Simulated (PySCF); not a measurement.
## Charges calculation of PbHNO4

- system: PbHNO4 (P1, 7 atoms in the cell)
- method: Kohn-Sham DFT of a periodic cell in Gaussian orbitals, PBE0(a), DZVP-MOLOPT-HYB/GTH-HYB (UZH), no spin polarisation (PySCF 2.14.0)

The structure was built on a prototype by a generator; it need not be a known phase. It belongs to a series of runs on one base structure; here: exact exchange share = 0.15.

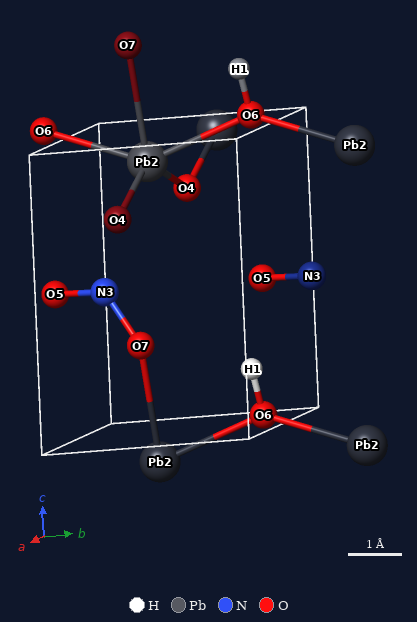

Fig. 1: The input geometry (ball-and-stick view of the cell of the calculation, seen slightly off an axis; neighbours outside the cell are drawn fainter; atoms are numbered from 1 in the order of the input).

## Input
```python
import json
import numpy as np
from pyscf.pbc import gto, scf, dft, df

cell = gto.Cell()
cell.basis = {'H': 'DZVP-MOLOPT-HYB-GTH-q1', 'N': 'DZVP-MOLOPT-HYB-GTH-q5', 'O': 'DZVP-MOLOPT-HYB-GTH-q6', 'Pb': 'DZVP-MOLOPT-HYB-GTH-q4'}
cell.pseudo = {'H': 'GTH-HYB-q1', 'N': 'GTH-HYB-q5', 'O': 'GTH-HYB-q6', 'Pb': 'GTH-HYB-q4'}
cell.fromfile('HPbNO4.cif')
cell.ke_cutoff = 310  # hartree
cell.exp_to_discard = 0.02
cell.precision = 1e-08
cell.max_memory = 5040  # MB
cell.verbose = 4
cell.build()

res = {}
kpts = cell.make_kpts([2, 2, 1])
mf = dft.KRKS(cell, kpts, xc='0.15*HF + 0.85*GGA_X_PBE, GGA_C_PBE', exxdiv='ewald')
mf = mf.density_fit()
mf.with_df._cderi = 'cderi.h5'  # three-centre integrals saved by an earlier run on this cell, basis and mesh
mf.conv_tol = 1e-07
mf.max_cycle = 60

mf.kernel()
res.update(converged=bool(mf.converged), e_tot=mf.e_tot, nelec=cell.nelectron, nao=cell.nao, mesh=list(map(int, cell.mesh)), a=cell.lattice_vectors().tolist(), coords=cell.atom_coords().tolist(),
           mo_energy=[np.real(x).tolist() for x in mf.mo_energy], mo_occ=[np.real(x).tolist() for x in mf.mo_occ])
res.update(kpts=cell.get_scaled_kpts(kpts).tolist())
res['parts'] = {k: float(np.real(v)) for k, v in mf.scf_summary.items() if np.isscalar(v)}
json.dump(res, open('results.json', 'w'))
if not mf.converged:
    raise SystemExit('SCF not converged')

print('levels (eV)')
for i, kp in enumerate(res['kpts'][:40]):
    print('k %7.4f %7.4f %7.4f  ' % tuple(kp), ' '.join('%.3f' % (x * 27.211386) for x in res['mo_energy'][i][:22]))

# Mulliken populations
dm, s = np.asarray(mf.make_rdm1()), np.asarray(mf.get_ovlp())
sites = cell.aoslice_by_atom()[:, 2:]
tot = np.einsum('kij,kji->i', dm, s).real / len(kpts)
res['mulliken'] = [cell.atom_charge(i) - tot[a0:a1].sum() for i, (a0, a1) in enumerate(sites)]
print('Mulliken charges', np.round(res['mulliken'], 5))
res['meta_lowdin'] = mf.mulliken_meta()[1].tolist()
res['done'] = True
json.dump(res, open('results.json', 'w'))
```

## File HPbNO4.cif
```
data_HPbNO4
_cell_length_a 3.85724387
_cell_length_b 4.33786359
_cell_length_c 5.98437466
_cell_angle_alpha 81.87235663
_cell_angle_beta 83.25709198
_cell_angle_gamma 87.67895128
_space_group_name_H-M_alt 'P1'
_space_group_name_Hall 'P 1'
_space_group_IT_number 1
loop_
_space_group_symop_operation_xyz
'x,y,z'
loop_
_atom_site_label
_atom_site_type_symbol
_atom_site_symmetry_multiplicity
_atom_site_Wyckoff_symbol
_atom_site_fract_x
_atom_site_fract_y
_atom_site_fract_z
_atom_site_occupancy
H1 H 1 a 0.6151100000 0.8955900000 0.1984400000 1
Pb1 Pb 1 a 0.6459700000 0.4465100000 0.9168500000 1
N1 N 1 a 0.7147400000 0.2381000000 0.5005800000 1
O1 O 1 a 0.1695800000 0.4700700000 0.7776800000 1
O2 O 1 a 0.6291900000 0.9704500000 0.4984500000 1
O3 O 1 a 0.5642400000 0.9258300000 0.0384900000 1
O4 O 1 a 0.7802200000 0.4225000000 0.3195100000 1
```

Launch command:
```bash
OMP_NUM_THREADS=4 python -u run.py > log
```

## Output
```
Discarded 0 diffused primitive functions, 0 contracted functions

******** <class 'pyscf.pbc.dft.krks.KRKS'> ********
method = KRKS
initial guess = minao
damping factor = 0
level_shift factor = 0
DIIS = <class 'pyscf.scf.diis.CDIIS'>
diis_start_cycle = 1
diis_space = 8
diis_damp = 0
SCF conv_tol = 1e-07
SCF conv_tol_grad = None
SCF max_cycles = 60
direct_scf = True
direct_scf_tol = 1e-13

******** PBC SCF flags ********
N kpts = 4
Exchange divergence treatment (exxdiv) = ewald
    madelung (= occupied orbital energy shift) = 0.1977000667873457
    Total energy shift due to Ewald probe charge = -1/2 * Nelec*madelung = -3.36090113538
DF object = <pyscf.pbc.df.df.GDF object>
XC functionals = 0.15*HF + 0.85*GGA_X_PBE, GGA_C_PBE
small_rho_cutoff = 0
radial grids:
    Treutler-Ahlrichs [JCP 102, 346 (1995); DOI:10.1063/1.469408] (M4) radial grids

becke partition: Becke, JCP 88, 2547 (1988); DOI:10.1063/1.454033
pruning grids: <function nwchem_prune>
grids dens level: 3
symmetrized grids: False
atomic radii adjust function: <function treutler_atomic_radii_adjust>
Set gradient conv threshold to 0.000316228

******** <class 'pyscf.pbc.df.rsdf_builder._RSNucBuilder'> ********
mesh = [13 13 19] (3211 PWs)
ke_cutoff = 10.575057219653013
omega = 0.4120692770196226
exclude_d_aux = False
exclude_dd_block = True
j2c_eig_always = False
has_long_range = True
tot grids = 102392
cell vol = 664.11188  sum(weights) = 664.113235
nelec by numeric integration = 34.000087038810015
init E= -77.9494528095421
  HOMO = 0.044028970815  LUMO = 0.0885903053659  gap/eV = 1.21258
nelec by numeric integration = 34.00003516236144
cycle= 1 E= -77.0096071943624  delta_E= 0.94  |g|= 4.08  |ddm|= 8.84
  HOMO = 0.23912669113  LUMO = 0.241608128701  gap/eV = 0.06752
nelec by numeric integration = 34.000050361783195
cycle= 2 E= -67.1661992296574  delta_E= 9.84  |g|= 11.2  |ddm|= 23.6
  HOMO = 0.0946714188993  LUMO = 0.139101820385  gap/eV = 1.20901
nelec by numeric integration = 34.00006663442822
cycle= 3 E= -77.3341230277957  delta_E= -10.2  |g|= 3.52  |ddm|= 22.1
  HOMO = 0.116853554516  LUMO = 0.13090072335  gap/eV = 0.38224
nelec by numeric integration = 34.00005978416303
cycle= 4 E= -77.3645304667258  delta_E= -0.0304  |g|= 3.23  |ddm|= 7.54
  HOMO = 0.0370471246162  LUMO = 0.0902873358562  gap/eV = 1.44874
nelec by numeric integration = 34.000058795052986
cycle= 5 E= -77.9366485742865  delta_E= -0.572  |g|= 1.21  |ddm|= 4.78
  HOMO = 0.0383019658462  LUMO = 0.116027978827  gap/eV = 2.11503
nelec by numeric integration = 34.00006356399618
cycle= 6 E= -77.9837551832923  delta_E= -0.0471  |g|= 0.839  |ddm|=  2.6
  HOMO = 0.0354943002549  LUMO = 0.114330585966  gap/eV = 2.14524
nelec by numeric integration = 34.00006013039055
cycle= 7 E= -78.0223451640898  delta_E= -0.0386  |g|= 0.255  |ddm|= 1.14
  HOMO = 0.0260339121657  LUMO = 0.11109414311  gap/eV = 2.31461
nelec by numeric integration = 34.00006109345934
cycle= 8 E= -78.0245973591338  delta_E= -0.00225  |g|= 0.156  |ddm|= 0.469
  HOMO = 0.0251396147851  LUMO = 0.109276968449  gap/eV = 2.28949
nelec by numeric integration = 34.00005984753016
cycle= 9 E= -78.0257562846661  delta_E= -0.00116  |g|= 0.0646  |ddm|= 0.189
  HOMO = 0.0271784538709  LUMO = 0.110862129086  gap/eV = 2.27715
nelec by numeric integration = 34.00005981310927
cycle= 10 E= -78.0260244837125  delta_E= -0.000268  |g|= 0.011  |ddm|= 0.135
  HOMO = 0.0269072325579  LUMO = 0.110638661262  gap/eV = 2.27845
nelec by numeric integration = 34.00005990815184
cycle= 11 E= -78.0260321068897  delta_E= -7.62e-06  |g|= 0.00237  |ddm|= 0.0169
  HOMO = 0.0269046886699  LUMO = 0.110647775981  gap/eV = 2.27877
nelec by numeric integration = 34.0000599124156
cycle= 12 E= -78.026032431617  delta_E= -3.25e-07  |g|= 0.000859  |ddm|= 0.00329
  HOMO = 0.0268938437865  LUMO = 0.110641674515  gap/eV = 2.27889
nelec by numeric integration = 34.00005991274143
cycle= 13 E= -78.0260324670474  delta_E= -3.54e-08  |g|= 0.00034  |ddm|= 0.000982
  HOMO = 0.0268890457705  LUMO = 0.110642361563  gap/eV = 2.27904
nelec by numeric integration = 34.00005991756329
cycle= 14 E= -78.0260324752064  delta_E= -8.16e-09  |g|= 7.37e-05  |ddm|= 0.000827
  HOMO = 0.0268893275882  LUMO = 0.110643731885  gap/eV = 2.27907
```

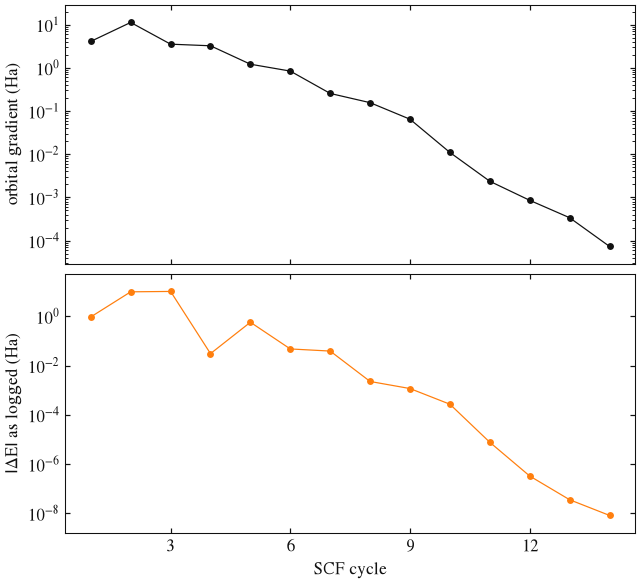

Fig. 2: Convergence of the self-consistent field: orbital gradient and size of the energy change against the SCF cycle. The residual comes down, with one marked jump up, by a factor of about 2.5, at step 2.

```
nelec by numeric integration = 34.000059917725494
Extra cycle  E= -78.0260324730872  delta_E= 2.12e-09  |g|= 0.00021  |ddm|= 0.000422
converged SCF energy = -78.0260324730872
levels (eV)
k  0.0000  0.0000  0.0000   -25.430 -20.894 -18.516 -16.614 -10.300 -7.187 -6.653 -6.129 -5.161 -3.220 -2.920 -2.364 -1.552 -1.112 -0.491 -0.137 0.223 3.011 5.142 7.377 11.268 12.231
k  0.0000  0.5000  0.0000   -25.384 -21.011 -18.360 -16.756 -10.241 -7.623 -6.413 -6.103 -5.531 -4.487 -2.427 -1.623 -1.410 -0.660 -0.476 -0.071 0.341 3.542 5.190 7.871 8.367 11.942
k  0.5000 -0.0000 -0.0000   -25.412 -20.887 -18.398 -16.496 -10.268 -7.907 -7.017 -6.456 -5.690 -4.136 -2.786 -1.842 -1.433 -1.131 -0.343 0.014 0.732 3.396 5.230 8.836 9.589 10.581
k  0.5000  0.5000 -0.0000   -25.367 -21.001 -18.333 -16.486 -10.177 -8.445 -6.816 -6.386 -6.272 -4.429 -2.198 -1.498 -1.382 -1.077 -0.735 0.137 0.627 4.985 5.444 8.327 8.771 9.720
Mulliken charges [ 0.21409  1.74967  0.14815 -0.8506  -0.20808 -0.72271 -0.33051]
 ** Mulliken pop on meta-lowdin orthogonal AOs **
 ** Mulliken pop  **
pop of  0 H 1s            0.65257
pop of  0 H 2s            0.00351
pop of  0 H 2px           0.00364
pop of  0 H 2py           0.00205
pop of  0 H 2pz           0.00234
pop of  1 Pb 6s           1.22877
pop of  1 Pb 7s           0.09106
pop of  1 Pb 6px          0.45348
pop of  1 Pb 6py          0.44672
pop of  1 Pb 6pz          0.31755
pop of  1 Pb 7px          0.00605
pop of  1 Pb 7py          0.00455
pop of  1 Pb 7pz          0.00388
pop of  1 Pb 6dxy         0.00542
pop of  1 Pb 6dyz         0.00285
pop of  1 Pb 6dz^2        0.01081
pop of  1 Pb 6dxz         0.00315
pop of  1 Pb 6dx2-y2      0.00386
pop of  2 N 2s            1.35485
pop of  2 N 3s            0.01720
pop of  2 N 2px           0.95775
pop of  2 N 2py           0.99731
pop of  2 N 2pz           1.18798
pop of  2 N 3px           0.00220
pop of  2 N 3py           0.00878
pop of  2 N 3pz           0.00464
pop of  2 N 3dxy          0.00544
pop of  2 N 3dyz          0.00717
pop of  2 N 3dz^2         0.00532
pop of  2 N 3dxz          0.00366
pop of  2 N 3dx2-y2       0.00542
pop of  3 O 2s            1.82151
pop of  3 O 3s            0.00413
pop of  3 O 2px           1.40174
pop of  3 O 2py           1.87399
pop of  3 O 2pz           1.66791
pop of  3 O 3px           0.00056
pop of  3 O 3py           0.00690
pop of  3 O 3pz           0.00827
pop of  3 O 3dxy          0.00007
pop of  3 O 3dyz          0.00055
pop of  3 O 3dz^2         0.00062
pop of  3 O 3dxz          0.00160
pop of  3 O 3dx2-y2       0.00215
pop of  4 O 2s            1.76762
pop of  4 O 3s            0.00999
pop of  4 O 2px           1.43378
pop of  4 O 2py           1.27472
pop of  4 O 2pz           1.80962
pop of  4 O 3px           0.00238
pop of  4 O 3py           0.00732
pop of  4 O 3pz           0.00459
pop of  4 O 3dxy          0.00484
pop of  4 O 3dyz          0.00248
pop of  4 O 3dz^2         0.00206
pop of  4 O 3dxz          0.00039
pop of  4 O 3dx2-y2       0.00549
pop of  5 O 2s            1.72816
pop of  5 O 3s            0.00490
pop of  5 O 2px           1.88815
pop of  5 O 2py           1.55857
pop of  5 O 2pz           1.49520
pop of  5 O 3px           0.00686
pop of  5 O 3py           0.00269
pop of  5 O 3pz           0.00297
pop of  5 O 3dxy          0.00038
pop of  5 O 3dyz          0.00039
pop of  5 O 3dz^2         0.00237
pop of  5 O 3dxz          0.00165
pop of  5 O 3dx2-y2       0.00137
pop of  6 O 2s            1.76496
pop of  6 O 3s            0.00991
pop of  6 O 2px           1.59332
pop of  6 O 2py           1.66411
pop of  6 O 2pz           1.33502
pop of  6 O 3px           0.00273
pop of  6 O 3py           0.00498
pop of  6 O 3pz           0.00401
pop of  6 O 3dxy          0.00140
pop of  6 O 3dyz          0.00463
pop of  6 O 3dz^2         0.00272
pop of  6 O 3dxz          0.00191
pop of  6 O 3dx2-y2       0.00141
 ** Mulliken atomic charges  **
charge of    0H =      0.33588
charge of    1Pb =      1.42188
charge of    2N =      0.44228
charge of    3O =     -0.78999
charge of    4O =     -0.32529
charge of    5O =     -0.69366
charge of    6O =     -0.39111
```

## Results in brief

```csv
quantity,value
outcome,converged
space group (tolerance 0.01 Å),P1 (1)
electrons treated,34
free energy,−2123.1965 eV
total energy,−2123.1965 eV
Fermi energy,0.732 eV
gap on the k-point mesh,2.28 eV
hardware,"4 threads of Intel Xeon @ 2.50GHz (Skylake/Cascade Lake), 32 GiB of memory available, shared host"
wall time,1.9 min (CPU time 6.7 min)
peak memory,2.8 GiB
```

Points of doubt noted for this run: coarse mesh; mesh coarse for exact exchange. Spin–orbit coupling is left out, which matters for Pb. The k-point mesh is coarse for a cell of this size, so the results may not be converged.
